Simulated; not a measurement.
Single-point calculation of TiGa

TiGa (2 atoms in the cell), computed with DFT LDA, scalar-relativistic, plane waves, PAW, no spin polarisation.

The structure derives from a Materials Project entry. Figures and captions count atoms from 1; the log counts them from 0 in places.

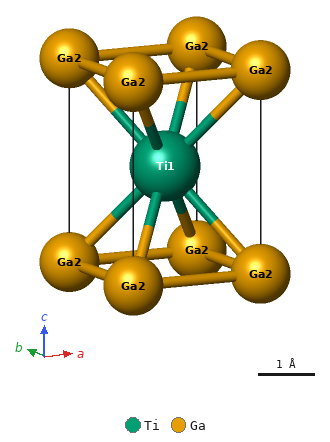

Figure 1. The structure (ball-and-stick view of the cell of the calculation, seen at an oblique angle; atoms are numbered from 1 in the order of the input).

### The input
```yaml
crystal:
  lattice:
    - [2.5531, 0.0, 0.0]
    - [0.0, 2.5531, 0.0]
    - [0.0, 0.0, 3.7185]
  atoms:
    - { symbol: Ti, position: [0.5, 0.5, 0.5] }
    - { symbol: Ga, position: [0.0, 0.0, 0.0] }
basis:
  ecutwfc: 520.0
kpoints:
  mp_grid: { grid: [16, 16, 12] }
hamiltonian:
  xc: lda
scf:
  occupations: { method: gaussian, width: 0.15 }
output:
  forces: true
  stress: true
  eigenvalues: true
```

Run on 1 thread of Arm Neoverse N1, 98 GiB of memory available, shared host.

Launched with:
```bash
dft run input.yaml --threads 1 --pin off --max-ram 2048MiB --backend cpu --events-out ev --progress --plain --runs-dir out
```

### What the program printed
```
Engine: dft, aarch64-unknown-linux-gnu
Pseudopotentials: kind: paw
Pseudopotential: Ti, paw, valence charge 12, recommended cutoff 420 eV (normal), Ti.paw
Pseudopotential: Ga, paw, valence charge 13, recommended cutoff 420 eV (normal), Ga.paw
Functional definition: SPW92
  exchange = slater_x
  correlation = pw_c
Crystal: 2 atoms, lattice volume = 24.238 Å³
Basis set: ecut = 520 eV, 673 PW (Γ)
Bands: 17, of which v1, the nominal top of the filled ones, is band 13 counted from 1 (12 counted from 0)
Symmetry: 16 space group operations
Space group: P4/mmm (ITA 123), of the structure as read, at distance tolerance 2.9e-5 Å
k-points: 315 of 3072
Non-local potential: Ti, projectors of the file, l = 0: 3, l = 1: 2, l = 2: 3, l = 3: 1
Non-local potential: Ga, projectors of the file, l = 0: 2, l = 1: 2, l = 2: 3, l = 3: 1
PAW form: soft (Blöchl's): semilocal exchange-correlation on the pseudo side does not see the compensation charge
PAW frozen core: Ti, regenerated for the run's functional, and the local potential with it (the file was generated under x = pbe(κ = 0.804, μ = 0.2195149727645171), c = pbe(β = 0.06672455060314922))
PAW frozen core: Ga, regenerated for the run's functional, and the local potential with it (the file was generated under x = pbe(κ = 0.804, μ = 0.2195149727645171), c = pbe(β = 0.06672455060314922))
PAW one-centre angular grid: Ti, 590 points (default); XC on 64 Gauss nodes
PAW one-centre angular grid: Ga, 590 points (default); XC on 64 Gauss nodes
Initial density: superposition of atomic densities (neutral atoms: chi_scale 0, normalization atom), corrected by the library's trained network
Initial wavefunctions: pseudopotential atomic-orbital guess
Functional: x = slater, c = lda
SCF iter   1: F=—  HF=-6157.884582 eV  |F-HF|=—  |Δ(HF+E_count)|=         —  Δρ=8.81e-3  dr2=8.69e-3  ethr=1.77e-3  ⟨swp⟩=5.0  Hψ=22885  notcnv=0
preconditioner: auto → none  [metal: Δε(μ)=0.003 eV  Ē_g=19.419 eV  σ=0.150 eV  W_gap=0.01  n_scr=6 (ndim 8)  ℏωp=36.2 eV  f_vac=0.000  D(μ)=1.26/eV (n_scr^D=14)  sad-step TF]
SCF iter   2: F=—  HF=-6157.881760 eV  |F-HF|=—  |Δ(HF+E_count)|=   2.82e-3  Δρ=4.26e-3  dr2=2.44e-3  ethr=3.48e-5  ⟨swp⟩=2.0  Hψ=9629  notcnv=0
SCF iter   3: F=—  HF=-6157.881137 eV  |F-HF|=—  |Δ(HF+E_count)|=   6.23e-4  Δρ=1.65e-3  dr2=2.96e-4  ethr=9.74e-6  ⟨swp⟩=2.0  Hψ=8005  notcnv=0
SCF iter   4: F=—  HF=-6157.880985 eV  |F-HF|=—  |Δ(HF+E_count)|=   1.53e-4  Δρ=3.00e-4  dr2=1.53e-5  ethr=1.18e-6  ⟨swp⟩=2.0  Hψ=6982  notcnv=0
SCF iter   5: F=—  HF=-6157.880981 eV  |F-HF|=—  |Δ(HF+E_count)|=   4.15e-6  Δρ=3.04e-5  dr2=1.06e-7  ethr=6.11e-8  ⟨swp⟩=3.0  Hψ=8788  notcnv=0
SCF iter   6: F=-6157.880981 eV  HF=-6157.880981 eV  |F-HF|=2.72e-8  |Δ(HF+E_count)|=   1.33e-7  Δρ=6.15e-6  dr2=2.60e-8  ethr=4.00e-10  ⟨swp⟩=5.4  Hψ=23768  notcnv=0
SCF 1 converged in 6 iterations: F = -6157.880981 eV  dr2 = 2.60e-8
  greatest PAW one-centre occupation: 0.999 electrons in one spin orbital (limit 2), on the Ti atom at site 0 (counted from 0), in its partial waves of l = 0
```

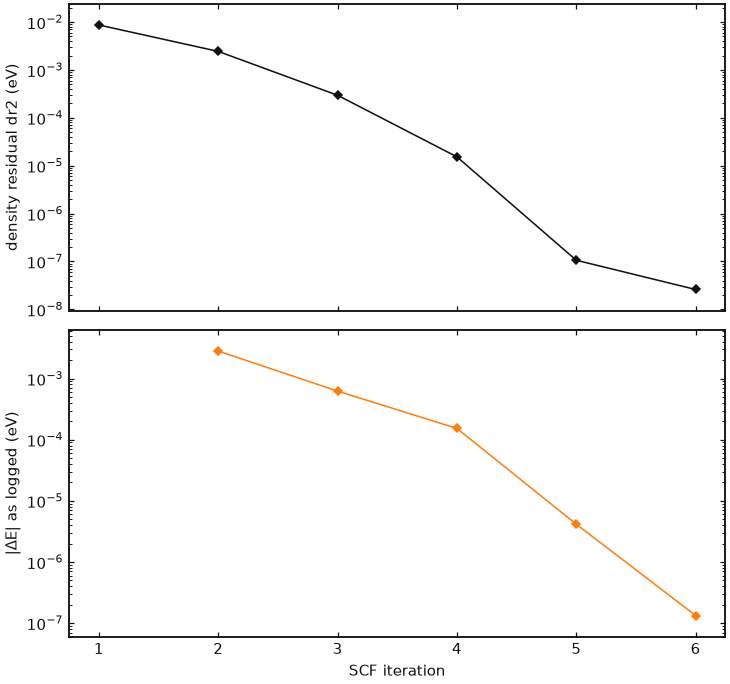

Figure 2. Convergence of the self-consistent field: density residual dr2 and size of the energy change against the SCF iteration. The residual falls at every step.

```
SCF converged after 6 iterations
Free energy (F): -6157.880981 eV
Harris-Foulkes:  -6157.880981 eV  (|F-HF|=2.72e-8)
Internal energy: -6157.866599 eV  (E = F + TS)
E sigma→0 (E₀):  -6157.873790 eV
Entropy (-TS):   -0.014382 eV (-7.191 meV/atom)
Fermi energy:    17.844622 eV
--- Per-component energies (eV) ---
  E_band       = -33.625634
  E_kinetic    = 403.438893
  E_local      = -2070.679319  (includes V_loc(G=0)·N_el)
  E_nonlocal   = 437.320502
  E_hartree    = 983.336572
  E_xc         = -172.603939
  E_vxc        = -189.406110  (∫ρ·V_xc dr)
  E_paw        = -2909.475049  (= ΣΔE_a)
  E_vpaw       = -580.973640  (= ΣTr[D̂ρ^β])
  E_aug_tail   = 0.000042  (compensation charges beyond the density's cutoff)
  E_ewald      = -2831.258731
  E_core_change = 2.054430  (= ΣΔE_core)
  E_smearing   = -0.014382  (= −TS)
  E_closure    = -0.000000  (closes the sum)
  Σ components = -6157.880981   (vs F -6157.880981, Δ=0.00e0)
--- Forces (eV/Å), atoms counted from 1 ---
  atom   1  Ti     0.00000000     0.00000000     0.00000000
  atom   2  Ga    -0.00000000    -0.00000000     0.00000000
  max |Σ_I F_I| component: 9.17e-30 eV/Å
--- Stress (GPa, compression-positive) ---
       39.492789       0.000000       0.000000
        0.000000      39.492789       0.000000
        0.000000       0.000000      36.571338
  P = ⅓ Tr σ = 38.5190 GPa (385.190 kbar)
--- Band table (eV; the first three rows and the last of 315) ---
  k-point 0: bands = ["-37.8440", "-14.6297", "-13.7762", "-13.7762", "2.3640", "2.6206", "3.0424", "3.0424", "3.1558", "6.0839", "15.7126", "16.5056", "17.3334", "20.8365", "20.8365", "22.2849", "26.6553"]
  k-point 1: bands = ["-37.8437", "-14.6349", "-13.7762", "-13.7762", "2.3648", "2.6246", "3.0438", "3.0438", "3.1560", "6.1682", "15.3590", "16.5069", "17.4873", "20.7737", "20.7737", "22.2844", "26.9418"]
  k-point 2: bands = ["-37.8431", "-14.6493", "-13.7763", "-13.7763", "2.3669", "2.6355", "3.0477", "3.0477", "3.1562", "6.4134", "14.5694", "16.5104", "17.7417", "20.6112", "20.6112", "22.2831", "27.7215"]
  k-point 314: bands = ["-37.4701", "-14.7864", "-14.7864", "-14.3481", "2.5216", "2.7890", "2.7890", "3.1508", "3.4035", "13.8780", "14.3206", "14.3206", "18.8342", "20.5860", "23.1552", "23.7532", "24.0875"]
```

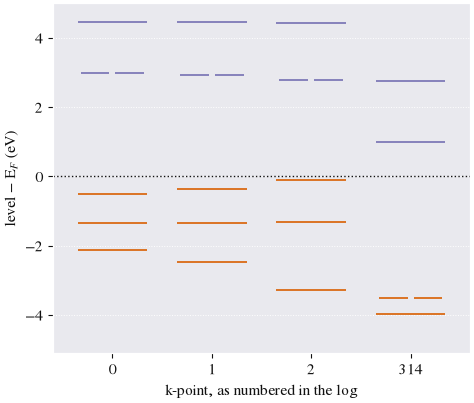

Figure 3. Kohn–Sham levels near the Fermi level (dotted) at the few k-points that the log prints; levels within 0.02 eV of each other stand side by side. The system is metallic on the full mesh.

### Summary

| quantity | value |
| --- | --- |
| outcome | converged |
| space group (tolerance 0.01 Å) | P4/mmm (123) |
| electrons treated | 25 |
| free energy | −6157.8810 eV |
| Fermi energy | 17.845 eV |
| gap on the k-point mesh | none (metallic) |
| pressure | 38.52 GPa |
| largest force (length of the vector) | under 0.001 eV/Å |
| wall time | 16 s |
| peak memory | 0.43 GiB |

The cell is under a pressure of 39 GPa at this level, so it is not at its equilibrium volume.
